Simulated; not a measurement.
**Single-point calculation, with input and output: CsH**

The run: single-point calculation of CsH (P4/mmm, 2 atoms in the cell). Method and program: DFT, r2SCAN, PAW with the program's default frozen-core files, scalar-relativistic; levels at fixed fractional wave vectors of a strained or displaced cell, no spin polarisation.

The structure derives from a Materials Project entry. It belongs to a series of runs on one base structure; here: z stretched by -0.5 %, x and y held, PAW files. Figures and captions count atoms from 1; the log counts them from 0 in places.

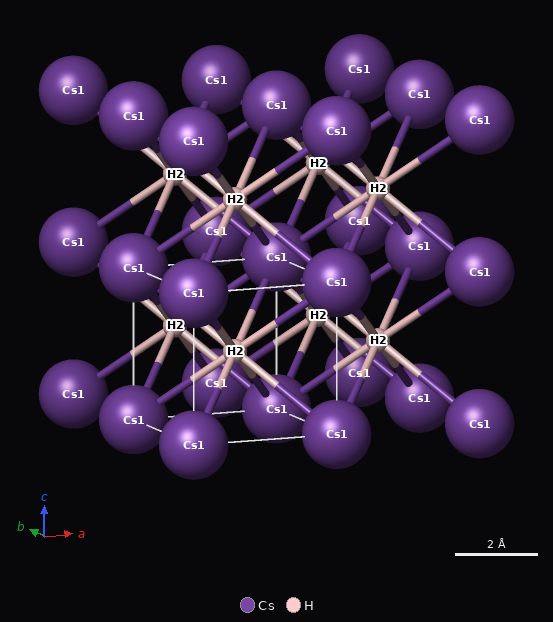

The input geometry (ball-and-stick view of the cell of the calculation, repeated 2 × 2 × 2, seen slightly off an axis; atoms are numbered from 1 in the order of the input).

**Input file**
```yaml
crystal:
  lattice:
    - [3.81840854, 0.0, 0.0]
    - [0.0, 3.81840854, 0.0]
    - [0.0, 0.0, 3.7993164973]
  atoms:
    - { symbol: Cs, position: [0.0, 0.0, 0.0] }
    - { symbol: H, position: [0.5, 0.5, 0.5] }
kpoints:
  mp_grid: { grid: [6, 6, 6] }
scf:
  occupations: { method: fixed }
  convergence: { dr2_threshold: 1.0e-10 }
hamiltonian:
  xc: r2scan
  pseudopotentials: { kind: paw }
output:
  forces: true
  stress: true
  eigenstates:
    kpoints:
      - [0.0, 0.0, 0.0]
      - [0.5, 0.5, 0.5]
      - [0.0, 0.0, 0.5]
      - [0.0, 0.5, 0.0]
      - [0.5, 0.0, 0.0]
      - [-0.5, -0.5, 0.0]
      - [-0.5, 0.0, -0.5]
      - [0.0, -0.5, -0.5]
  eigenvalues: true
```

Run on 1 thread of Intel Xeon (Granite Rapids), 32 GiB of memory available, shared host.

Command:
```bash
dft run input.yaml --threads 1 --pin off --max-ram 3072MiB --backend cpu --events-out ev --progress --plain --runs-dir out
```

**Output**
```
Engine: dft, x86_64-unknown-linux-gnu
Pseudopotentials: kind: paw
Pseudopotential: Cs, paw, valence charge 9, recommended cutoff 500 eV (meta_gga), Cs.paw
Pseudopotential: H, paw, valence charge 1, recommended cutoff 500 eV (meta_gga), H.paw
Functional definition: r2SCAN
  parameter k0 = 0.174
  parameter k1 = 0.065
  parameter a1 = 4.9479
  exchange = r2scan_x(k0 = k0, k1 = k1, a1 = a1)
  correlation = r2scan_c
Crystal: 2 atoms, lattice volume = 55.395 Å³
Basis set: ecut = 500 eV, 1365 PW (Γ), exchange–correlation on 120×120×120 points (64 copies of the dense FFT grid, shifted against one another)
Bands: 9, of which v1, the nominal top of the filled ones, is band 5 counted from 1 (4 counted from 0)
Symmetry: 16 space group operations
Space group: P4/mmm (ITA 123), of the structure as read, at distance tolerance 3.8e-5 Å
k-points: 40 of 216
Non-local potential: Cs, projectors of the file, l = 0: 3, l = 1: 2, l = 2: 2, l = 3: 2
Non-local potential: H, projectors of the file, l = 0: 2, l = 1: 1
PAW form: soft (Blöchl's): semilocal exchange-correlation on the pseudo side does not see the compensation charge
PAW frozen core: Cs, regenerated for the run's functional (the file was generated under x = pbe(κ = 0.804, μ = 0.2195149727645171), c = pbe(β = 0.06672455060314922))
PAW one-centre angular grid: Cs, 302 points (default); XC on 160 Gauss nodes
PAW one-centre angular grid: H, 302 points (default); XC on 160 Gauss nodes
Initial density: superposition of atomic densities (neutral atoms: chi_scale 0, normalization atom), corrected by the library's trained network
Initial wavefunctions: pseudopotential atomic-orbital guess
Functional: x = r2scan, c = r2scan; τ floored in thin density (d = 2e-4 eV/Å³)
SCF iter   1: F=—  HF=-5702.351483 eV  |F-HF|=—  |Δ(HF+E_count)|=         —  Δρ=3.64e-3  dr2=7.57e-3  dr2_τ=6.50e-4  ethr=1.77e-3  ⟨swp⟩=5.0  Hψ=2385  notcnv=0  defer=71
preconditioner: auto → none  [insulator: Δε(μ)=3.210 eV  Ē_g=12.541 eV  n_scr=6 (ndim 8)  ℏωp=14.1 eV  f_vac=0.000  ε∞_Penn≈2.3]
SCF iter   2: F=—  HF=-5702.361091 eV  |F-HF|=—  |Δ(HF+E_count)|=   9.61e-3  Δρ=1.30e-3  dr2=6.66e-4  dr2_τ=5.52e-5  ethr=7.57e-5  ⟨swp⟩=2.5  Hψ=948  notcnv=0  defer=79
SCF iter   3: F=—  HF=-5702.361214 eV  |F-HF|=—  |Δ(HF+E_count)|=   1.23e-4  Δρ=3.13e-4  dr2=3.75e-5  dr2_τ=5.92e-6  ethr=6.66e-6  ⟨swp⟩=2.1  Hψ=605  notcnv=0  defer=80
SCF iter   4: F=—  HF=-5702.361235 eV  |F-HF|=—  |Δ(HF+E_count)|=   2.04e-5  Δρ=5.42e-5  dr2=1.08e-6  dr2_τ=6.33e-8  ethr=3.75e-7  ⟨swp⟩=2.5  Hψ=529  notcnv=0  defer=60
SCF iter   5: F=—  HF=-5702.361236 eV  |F-HF|=—  |Δ(HF+E_count)|=   1.44e-6  Δρ=7.07e-6  dr2=1.27e-8  dr2_τ=2.09e-9  ethr=1.08e-8  ⟨swp⟩=2.0  Hψ=536  notcnv=0  defer=30
SCF iter   6: F=—  HF=-5702.361236 eV  |F-HF|=—  |Δ(HF+E_count)|=   1.95e-8  Δρ=5.50e-7  dr2=1.61e-10  dr2_τ=1.70e-11  ethr=1.27e-10  ⟨swp⟩=2.0  Hψ=560  notcnv=0  defer=30
SCF iter   7: F=-5702.361236 eV  HF=-5702.361236 eV  |F-HF|=2.73e-12  |Δ(HF+E_count)|=  1.55e-11  Δρ=1.32e-7  dr2=6.83e-12  dr2_τ=1.20e-12  ethr=1.00e-12  ⟨swp⟩=7.3  Hψ=2422  notcnv=0
SCF 1 converged in 7 iterations: F = -5702.361236 eV  dr2 = 6.83e-12
  greatest PAW one-centre occupation: 0.913 electrons in one spin orbital (limit 2), on the Cs atom at site 0 (counted from 0), in its partial waves of l = 0
NSCF: frozen V_eff on 8 k-points
SCF converged after 7 iterations
Free energy (F): -5702.361236 eV
Harris-Foulkes:  -5702.361236 eV  (|F-HF|=2.73e-12)
Internal energy: -5702.361236 eV  (E = F + TS)
E sigma→0 (E₀):  -5702.361236 eV
Fermi energy:    4.184161 eV
--- Per-component energies (eV) ---
  E_band       = -56.312216
  E_kinetic    = 155.690973
  E_local      = -233.723961  (includes V_loc(G=0)·N_el)
  E_nonlocal   = 30.486299
  E_hartree    = 77.537746
  E_xc         = -172.037485
  E_vxc        = -150.576910  (∫ρ·V_xc dr)
  E_paw        = -5093.680025  (= ΣΔE_a)
  E_vpaw       = -20.257749  (= ΣTr[D̂ρ^β])
  E_aug_tail   = -0.000406  (compensation charges beyond the density's cutoff)
  E_vtau       = 6.994019  (kinetic-family band-sum trace: ∫τ·v_τ [+ j·A + Jᵃ·Aᵃ] dr)
  E_ewald      = -466.684256
  E_core_change = 0.049879  (= ΣΔE_core)
  E_smearing   = -0.000000  (= −TS)
  E_closure    = 0.000000  (closes the sum)
  Σ components = -5702.361236   (vs F -5702.361236, Δ=0.00e0)
--- Forces (eV/Å), atoms counted from 1 ---
  atom   1  Cs     0.00000000     0.00000000     0.00000000
  atom   2  H      0.00000000    -0.00000000    -0.00000000
  max |Σ_I F_I| component: 8.07e-31 eV/Å
--- Stress (GPa, compression-positive) ---
       -0.051956      -0.000000       0.000000
       -0.000000      -0.051956      -0.000000
        0.000000      -0.000000       0.172077
  P = ⅓ Tr σ = 0.0227 GPa (0.227 kbar)
--- Band table (eV; the first three rows and the last of 40) ---
  k-point 0: bands = ["-18.2504", "-3.9540", "-3.9540", "-3.9308", "2.3148", "8.0219", "8.0279", "12.2389", "14.2524"]
  k-point 1: bands = ["-18.2086", "-4.3886", "-3.9144", "-3.9144", "2.7055", "8.1884", "8.5205", "11.5659", "12.6426"]
  k-point 2: bands = ["-18.1227", "-5.1627", "-3.8335", "-3.8335", "3.4879", "8.1161", "8.5858", "11.2869", "11.2869"]
  k-point 39: bands = ["-17.7738", "-4.9643", "-4.9296", "-4.9296", "4.1842", "7.3538", "7.3538", "7.3899", "16.2826"]
```

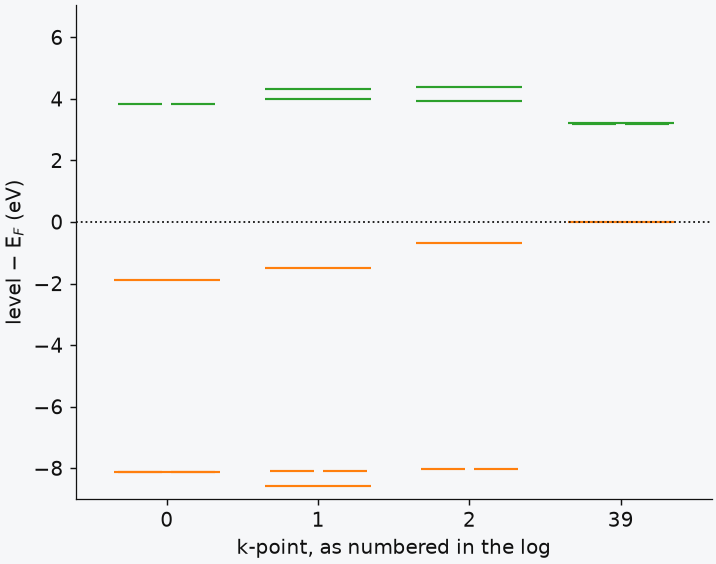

Kohn–Sham levels near the Fermi level (dotted) at the few k-points that the log prints; levels within 0.02 eV of each other stand side by side. Among these points the highest filled and lowest empty levels are 3.17 eV apart, which is the gap on the mesh.

**Results in brief**

```json
{"quantity": "outcome", "value": "converged"}
{"quantity": "space group (tolerance 0.01 Å)", "value": "P4/mmm (123)"}
{"quantity": "electrons treated", "value": "10"}
{"quantity": "free energy", "value": "−5702.3612 eV"}
{"quantity": "Fermi energy", "value": "4.184 eV"}
{"quantity": "gap on the k-point mesh", "value": "3.17 eV"}
{"quantity": "pressure", "value": "0.02 GPa"}
{"quantity": "largest force (length of the vector)", "value": "under 0.001 eV/Å"}
{"quantity": "wall time", "value": "2.4 s"}
{"quantity": "peak memory", "value": "0.47 GiB"}
```
